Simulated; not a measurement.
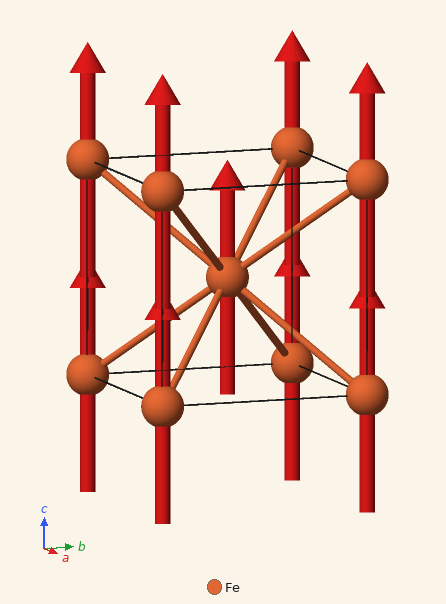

View slightly off an axis, drawn as a ball-and-stick model. The edges of the simulation cell are marked. Arrows are the site magnetic moments above 0.25 μB; longer means larger, and red and blue are up and down (without spin-orbit coupling the axis itself is arbitrary).

This is the state reached for Fe. The numbers come from an electronic-structure code, DFT, PBE, plane waves (420 eV) with PAW, scalar-relativistic, using an 18×18×18 sampling of the Brillouin zone, Fermi-Dirac smearing of 0.05 eV, collinear spins.

### Classify the order and state the moments.

Ferromagnetic (within this cell). Site moments: 2 Fe +2.0 μB. The net spin moment of the whole cell is 3.9 μB.

The structure was taken from a measured structure from the Crystallography Open Database. Earlier steps of the study may have refined or changed the cell and positions. It went into a calculation with the program.

At this level of theory the cell isn't at rest (compressed, at 33 GPa), so its distances can differ from those at equilibrium, the more so the softer the solid, and its magnetic state may change on relaxation.

Cost: the PBE equation of state behind this (2 atoms in its input) needed 25 s (wall time) on one thread (processor not recorded). The program was a development build.
